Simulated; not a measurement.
# Lattice vibrations of GaSb along high-symmetry lines

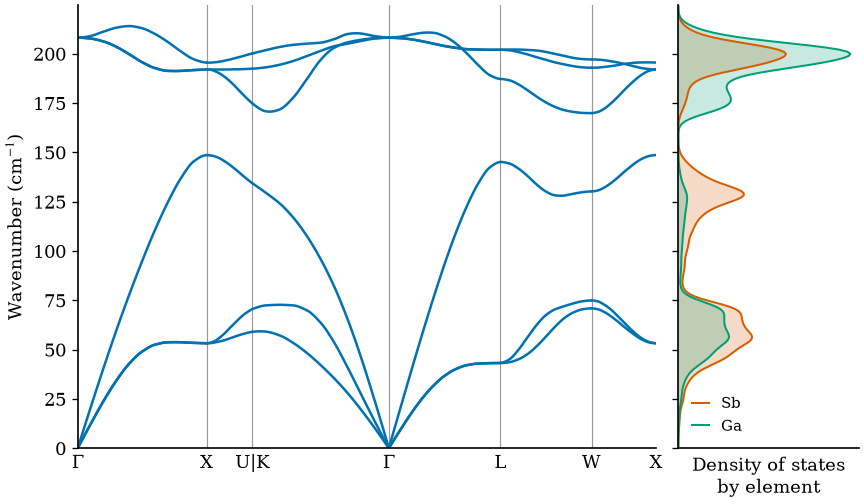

GaSb, cubic, space group F4̄3m (No. 216), a = 6.214 Å. The plot shows phonons computed with PBE by density-functional perturbation theory on 4 × 4 × 4 wavevectors (a plane-wave cutoff of 420 eV and 12 × 12 × 12 k-points), at the computed lattice constants. The density of states is smoothed a little.

Six branches are drawn, three for each of the two atoms of the primitive cell. The top of the dispersion is 214 cm⁻¹, reached between Γ and X, about 40 % of the way from Γ. Between 149 and 170 cm⁻¹ there are no modes; this gap parts the acoustic from the optical branches. Sb has most of the kinetic energy under the gap (about 65 %), Ga over it (about 65 %).

Run time: 5.3 min on 4 threads of Arm Neoverse V2, shared host (DFPT phonons, PBE, GaSb, 2 atoms, k-mesh 12×12×12, cutoff 420 eV, q-mesh 4×4×4).
